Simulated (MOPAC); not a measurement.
# C6H11Cl (chlorocyclohexane) at PM6-DH+

What is the adiabatic ionisation energy of C6H11Cl (chlorocyclohexane) at PM6-DH+? 

Program for the calculation: MOPAC 23.2.5.

9 further runs of the same task are left out: 9 set aside as unsound or not needed.

**Experimental background.**

CRC Handbook of Chemistry and Physics quotes, for the gas at 298.15 K: heat of formation -39.1 kcal/mol.

How close the calculation comes is told below.

## 1. The molecule

C6H11Cl has 18 atoms, charge 0, and is taken as a singlet. As SMILES, `ClC1CCCCC1`. All atoms were displaced at random from a relaxed shape. The run starts from this shape.

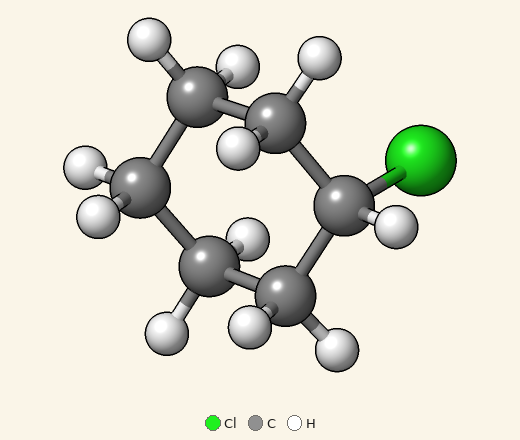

Viewed from a chosen angle; chlorine green, carbon grey, hydrogen white.

## 2. A geometry optimisation at PM6-DH+

job.mop reads:

```
PM6-DH+ DISP PRECISE GNORM=0.05 CYCLES=300 GRADIENTS THREADS=1 AUX(PRECISION=6)
chlorocyclohexane
ClC1CCCCC1
Cl    -0.687407 1    -2.443273 1     0.295283 1
C      0.304206 1    -1.086125 1     0.932140 1
C      1.301949 1    -0.655877 1    -0.132560 1
C      0.611403 1     0.008629 1    -1.340058 1
C     -0.224282 1     1.163185 1    -0.881949 1
C     -1.274603 1     0.696960 1     0.104218 1
C     -0.595745 1     0.076559 1     1.342377 1
H      0.805143 1    -1.498017 1     1.810879 1
H      2.001947 1     0.055546 1     0.333464 1
H      1.883463 1    -1.526236 1    -0.450623 1
H      0.006192 1    -0.760820 1    -1.805688 1
H      1.373708 1     0.321268 1    -2.046207 1
H     -0.716083 1     1.618316 1    -1.758060 1
H      0.413834 1     1.948396 1    -0.424662 1
H     -1.925561 1    -0.032986 1    -0.353008 1
H     -1.890340 1     1.556138 1     0.446220 1
H      0.000883 1     0.792861 1     1.848880 1
H     -1.358866 1    -0.298656 1     2.024619 1
```

Started as:

```sh
$ mopac job.mop
```

job.out:

```text
MOPAC v23.2.5
PM6-DH+ CALCULATION RESULTS
[...]
 *  GNORM      - EXIT WHEN GRADIENT NORM DROPS BELOW 0.050
[...]
           Empirical Formula: C6 H11 Cl  =    18 atoms
      MOLECULAR POINT GROUP   :   Cs
[...]
 CYCLE:     1 TIME:   0.008 TIME LEFT:  2.00D  GRAD.:    76.887 HEAT: -37.70903
[...]
 CYCLE:    34 TIME:   0.008 TIME LEFT:  2.00D  GRAD.:     0.038 HEAT: -41.41372
[...]
     SCF FIELD WAS ACHIEVED
[...]
                              SUM =        -41.41372 KCAL/MOL = FINAL HEAT OF FORMATION
          TOTAL ENERGY            =      -1140.13818 EV
          ELECTRONIC ENERGY       =      -5526.18377 EV
          CORE-CORE REPULSION     =       4386.04558 EV
          COSMO AREA              =        147.44 SQUARE ANGSTROMS
          COSMO VOLUME            =        149.11 CUBIC ANGSTROMS
          GRADIENT NORM           =          0.03849          =       0.00907 PER ATOM
          IONIZATION POTENTIAL    =         10.377572 EV
          HOMO LUMO ENERGIES (EV) =        -10.378  1.091
          NO. OF FILLED LEVELS    =         21
          MOLECULAR WEIGHT        =        118.6059         POINT GROUP:  Cs
[...]
                             CARTESIAN COORDINATES
   1   Cl       -0.688734214    -2.445684579     0.297075209
   2    C        0.319530082    -1.074033542     0.942014358
   3    C        1.322665014    -0.673872442    -0.137251724
   4    C        0.641291628    -0.005291406    -1.338508058
   5    C       -0.238089131     1.172655670    -0.898127336
   6    C       -1.283396967     0.720194854     0.130181504
   7    C       -0.621826535     0.058153523     1.346042451
   8    H        0.838698297    -1.498079005     1.831926693
   9    H        2.068285846     0.017788625     0.305217860
  10    H        1.893049021    -1.561437683    -0.477164572
  11    H        0.021771028    -0.753608719    -1.874648828
  12    H        1.404410748     0.336922540    -2.061188168
  13    H       -0.743221920     1.613749872    -1.777782262
[...]
              NET ATOMIC CHARGES AND DIPOLE CONTRIBUTIONS
  ATOM NO.   TYPE          CHARGE      No. of ELECS.   s-Pop       p-Pop       d-Pop
    1         Cl          -0.238230        7.2382     1.99158     5.23952     0.00712
    2          C           0.064436        3.9356     1.12254     2.81302
    3          C          -0.303730        4.3037     1.09300     3.21073
    4          C          -0.237400        4.2374     1.08497     3.15243
    5          C          -0.256952        4.2570     1.08650     3.17046
    6          C          -0.237397        4.2374     1.08497     3.15242
    7          C          -0.303738        4.3037     1.09300     3.21074
    8          H           0.128430        0.8716     0.87157
    9          H           0.143909        0.8561     0.85609
   10          H           0.149331        0.8507     0.85067
   11          H           0.145717        0.8543     0.85428
   12          H           0.124719        0.8753     0.87528
[...]
 DIPOLE           X         Y         Z       TOTAL
 POINT-CHG.     1.274     2.246     0.562     2.642
 HYBRID        -0.053    -0.143     0.001     0.152
 SUM            1.221     2.103     0.563     2.496
[...]
 * JOB ENDED NORMALLY *
[...]
```

Wall time 0.38 s (1 thread of Arm Neoverse N1, shared host).

The path in brief:

```csv
step,energy from the first frame kept (eV),largest force (eV/Å)
0,0.0000,1.4050
2,-0.0702,1.4817
4,-0.1416,0.4033
6,-0.1477,0.2939
8,-0.1521,0.2706
10,-0.1551,0.0900
12,-0.1565,0.0929
14,-0.1579,0.0704
16,-0.1592,0.0434
18,-0.1598,0.0385
20,-0.1602,0.0312
22,-0.1604,0.0190
24,-0.1606,0.0168
26,-0.1606,0.0071
28,-0.1606,0.0031
30,-0.1606,0.0017
32,-0.1607,0.0010
33,-0.1607,0.0006
```

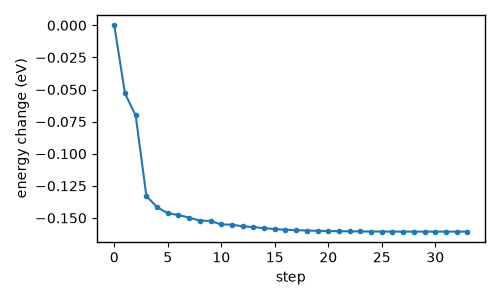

Energy along the run.

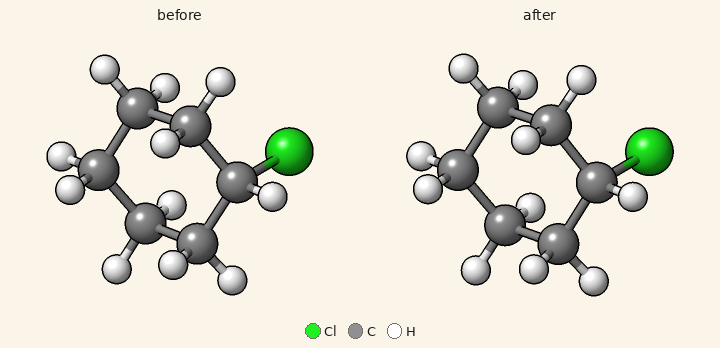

Before and after, at one scale.

After the run. Some bond lengths: Cl1–C2 1.820 Å, C2–C3 1.527 Å, C3–C4 1.534 Å, C4–C5 1.535 Å, C5–C6 1.535 Å, C2–C7 1.527 Å, C6–C7 1.534 Å, C2–H8 1.114 Å, C3–H9 1.109 Å, C3–H10 1.108 Å, C4–H11 1.110 Å, C4–H12 1.105 Å, C5–H13 1.106 Å, C5–H14 1.106 Å, C6–H15 1.110 Å, C6–H16 1.105 Å. Some angles: Cl1–C2–C3 108.1°, Cl1–C2–C7 108.1°, C3–C2–C7 113.4°, C2–C3–C4 112.1°, C3–C4–C5 111.4°, C4–C5–C6 110.9°, C5–C6–C7 111.4°, C2–C7–C6 112.1°, Cl1–C2–H8 104.7°, C3–C2–H8 111.0°.

## 3. The doublet cation: a geometry optimisation at PM6-DH+

calc.mop reads:

```
PM6-DH+ DISP CHARGE=1 CYCLES=300 DOUBLET UHF GNORM=0.05 AUX(PRECISION=6) T=10M THREADS=1
C6H11Cl

Cl -0.688734 1 -2.445685 1 0.297075 1
C 0.319530 1 -1.074034 1 0.942014 1
C 1.322665 1 -0.673872 1 -0.137252 1
C 0.641292 1 -0.005291 1 -1.338508 1
C -0.238089 1 1.172656 1 -0.898127 1
C -1.283397 1 0.720195 1 0.130182 1
C -0.621827 1 0.058154 1 1.346042 1
H 0.838698 1 -1.498079 1 1.831927 1
H 2.068286 1 0.017789 1 0.305218 1
H 1.893049 1 -1.561438 1 -0.477165 1
H 0.021771 1 -0.753609 1 -1.874649 1
H 1.404411 1 0.336923 1 -2.061188 1
H -0.743222 1 1.613750 1 -1.777782 1
H 0.390837 1 1.976446 1 -0.470974 1
H -1.986354 1 0.003703 1 -0.342755 1
H -1.894962 1 1.580922 1 0.457185 1
H -0.047732 1 0.814008 1 1.919835 1
H -1.402125 1 -0.321231 1 2.035858 1
```

Started as:

```sh
$ mopac calc.mop
```

calc.out:

```text
MOPAC v23.2.5
PM6-DH+ CALCULATION RESULTS
[...]
 *  GNORM      - EXIT WHEN GRADIENT NORM DROPS BELOW 0.050
[...]
           Empirical Formula: C6 H11 Cl  =    18 atoms
      MOLECULAR POINT GROUP   :   Cs
[...]
 CYCLE:     1 TIME:   0.117 TIME LEFT: 10.00M  GRAD.:    37.095 HEAT:  190.5109
[...]
 CYCLE:    55 TIME:   0.008 TIME LEFT:  9.99M  GRAD.:     0.047 HEAT:  189.0944
[...]
     SCF FIELD WAS ACHIEVED
[...]
                              SUM =        189.09439 KCAL/MOL = FINAL HEAT OF FORMATION
          TOTAL ENERGY            =      -1130.14257 EV
          ELECTRONIC ENERGY       =      -5527.52753 EV
          CORE-CORE REPULSION     =       4397.38495 EV
          COSMO AREA              =        147.26 SQUARE ANGSTROMS
          COSMO VOLUME            =        148.77 CUBIC ANGSTROMS
          GRADIENT NORM           =          0.04717          =       0.01112 PER ATOM
          IONIZATION POTENTIAL    =         15.423052 EV
          ALPHA SOMO LUMO (EV)    =        -15.433 -5.219
          BETA  SOMO LUMO (EV)    =        -15.423 -9.558
          NO. OF ALPHA ELECTRONS  =         21
          NO. OF BETA  ELECTRONS  =         20
          MOLECULAR WEIGHT        =        118.6059         POINT GROUP:  Cs
[...]
                             CARTESIAN COORDINATES
   1   Cl       -0.686354192    -2.394530748     0.275243936
   2    C        0.288149868    -1.086043811     0.906777331
   3    C        1.337228084    -0.681402149    -0.125877517
   4    C        0.651092516    -0.020724213    -1.332949363
   5    C       -0.259043860     1.132933849    -0.906043168
   6    C       -1.286683851     0.709448751     0.145663613
   7    C       -0.617515226     0.054221603     1.365267428
   8    H        0.811836448    -1.550893846     1.822651812
   9    H        2.052124706     0.038224909     0.341310223
  10    H        1.962976001    -1.537980546    -0.450989048
  11    H        0.082677277    -0.775193223    -1.912759989
  12    H        1.429704060     0.358027185    -2.033060277
  13    H       -0.781557755     1.548581417    -1.796133518
[...]
              NET ATOMIC CHARGES AND DIPOLE CONTRIBUTIONS
  ATOM NO.   TYPE          CHARGE      No. of ELECS.   s-Pop       p-Pop       d-Pop
    1         Cl           0.537924        6.4621     1.98749     4.46457     0.01002
    2          C          -0.108611        4.1086     1.15759     2.95102
    3          C          -0.286986        4.2870     1.10056     3.18642
    4          C          -0.248885        4.2489     1.09027     3.15862
    5          C          -0.267401        4.2674     1.08799     3.17941
    6          C          -0.248841        4.2488     1.09027     3.15857
    7          C          -0.287049        4.2870     1.10058     3.18647
    8          H           0.240506        0.7595     0.75949
    9          H           0.192190        0.8078     0.80781
   10          H           0.170493        0.8295     0.82951
   11          H           0.138129        0.8619     0.86187
   12          H           0.170375        0.8296     0.82962
[...]
 DIPOLE           X         Y         Z       TOTAL
 POINT-CHG.     0.381    -2.368     1.668     2.921
 HYBRID        -0.027    -0.437     0.180     0.473
 SUM            0.353    -2.805     1.848     3.377
[...]
                    (S**2)  =    0.753783
[...]
 * JOB ENDED NORMALLY *
[...]
```

Wall time 0.75 s (1 thread of Arm Neoverse N1, shared host).

The path in brief:

```csv
step,energy from the first frame kept (eV),largest force (eV/Å)
0,0.0000,0.9070
3,-0.0480,0.3328
6,-0.0534,0.2391
9,-0.0558,0.2006
12,-0.0576,0.0630
15,-0.0588,0.0506
18,-0.0595,0.0389
21,-0.0602,0.0308
24,-0.0608,0.0276
27,-0.0611,0.0172
30,-0.0612,0.0120
33,-0.0613,0.0076
36,-0.0614,0.0065
39,-0.0614,0.0208
42,-0.0614,0.0030
45,-0.0614,0.0014
48,-0.0614,0.0023
51,-0.0614,0.0013
54,-0.0614,0.0008
```

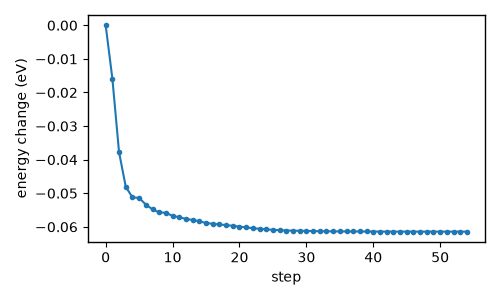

Energy along the run.

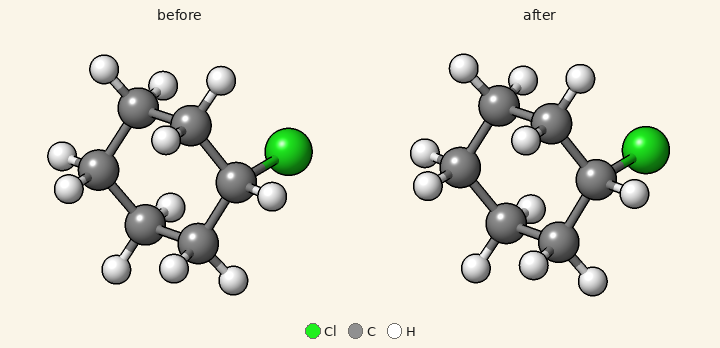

Before and after, at one scale.

After the run. Some bond lengths: Cl1–C2 1.749 Å, C2–C3 1.527 Å, C3–C4 1.538 Å, C4–C5 1.530 Å, C5–C6 1.530 Å, C2–C7 1.527 Å, C6–C7 1.538 Å, C2–H8 1.153 Å, C3–H9 1.117 Å, C3–H10 1.109 Å, C4–H11 1.108 Å, C4–H12 1.113 Å, C5–H13 1.113 Å, C5–H14 1.111 Å, C6–H15 1.108 Å, C6–H16 1.113 Å. Some angles: Cl1–C2–C3 109.7°, Cl1–C2–C7 109.7°, C3–C2–C7 114.4°, C2–C3–C4 109.8°, C3–C4–C5 111.7°, C4–C5–C6 112.5°, C5–C6–C7 111.8°, C2–C7–C6 109.8°, Cl1–C2–H8 103.8°, C3–C2–H8 109.4°.

## 4. Results

Level: PM6-DH+.

| quantity | value |
| --- | --- |
| run 1, PM6-DH+: total energy at the end | -41.89931 Eh |
| run 1, PM6-DH+: dipole moment | 2.50 D |
| run 1, PM6-DH+: HOMO energy | -10.38 eV |
| run 1, PM6-DH+: LUMO energy | 1.09 eV |
| run 1, PM6-DH+: HOMO–LUMO gap | 11.47 eV |
| run 1, PM6-DH+: dispersion energy | -6.38 kJ/mol |
| run 1, PM6-DH+: heat of formation | -41.4 kcal/mol |
| doublet cation: total energy at the end | -41.53197 Eh |
| doublet cation: HOMO energy (over α and β) | -15.42 eV |
| doublet cation: LUMO energy (over α and β) | -9.56 eV |
| doublet cation: dispersion energy | -6.36 kJ/mol |
| doublet cation: heat of formation | 189.1 kcal/mol |
| doublet cation: ⟨S²⟩ | 0.754 |
| adiabatic ionisation energy (to the doublet cation, no zero-point term) | 9.996 eV |

**Reading.** The adiabatic ionisation energy (to the doublet cation, no zero-point term) is 10.00 eV (231 kcal/mol). The optimisation (run 1, PM6-DH+) took 33 steps and changed the energy by -0.161 eV. The measured heat of formation at 298 K is -39.1 kcal/mol (CRC Handbook of Chemistry and Physics); the method is off by -2.3 kcal/mol. The optimisation (doublet cation) took 54 steps and changed the energy by -0.061 eV.
